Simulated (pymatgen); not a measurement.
# X-ray and neutron powder patterns of RbNH₂

RbNH₂ in the monoclinic space group P2₁/m; a = 4.841 Å, b = 3.947 Å, c = 6.412 Å and β = 98.9° (computed by DFT). The two patterns below are simulations from the same structure, for Cu Kα radiation (1.5418 Å) and neutrons of 1.1545 Å (without magnetic scattering). The axis Q = 4π sin θ/λ doesn’t depend on the wavelength, so lines of the same planes stand at the same place.

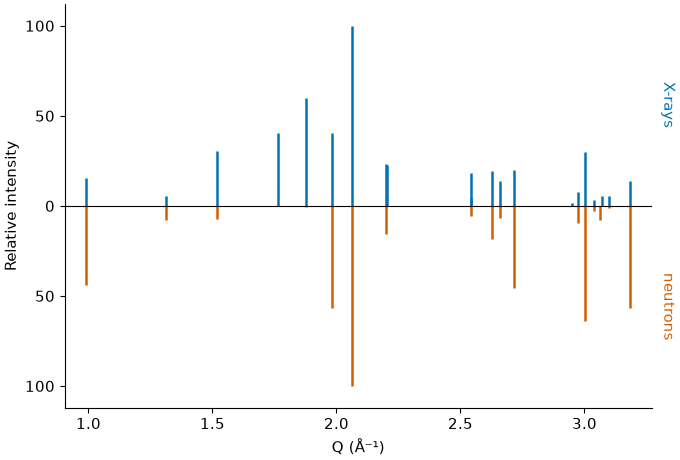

(110), at d = 3.044 Å, is the strongest line with both in the range shown. (020) goes from 14 % with X-rays to 57 % with neutrons. (011) goes from 60 % with X-rays to 0 % with neutrons. X-rays scatter from electrons, so Rb with 37 of them outweighs H with 1, and the atoms' scattering falls off towards high Q. Neutrons scatter from nuclei, without such a fall-off, and with scattering lengths that have nothing to do with the number of electrons: 7.1 fm for Rb, 9.4 fm for N and −3.7 fm for H. The negative sign of H means a phase opposite to that of the other nuclei. Both patterns are scaled to their strongest line in the range shown; lines under about 0.5 % are missing. Whether RbNH₂ takes this structure at room conditions isn't tested here.

Wall times of the underlying runs (pymatgen, RbH2N), all on 1 thread of Arm Neoverse V1, shared host:

| run | wall time |
| --- | --- |
| X-ray powder pattern | 1.7 s |
| neutron powder pattern | 1.5 s |
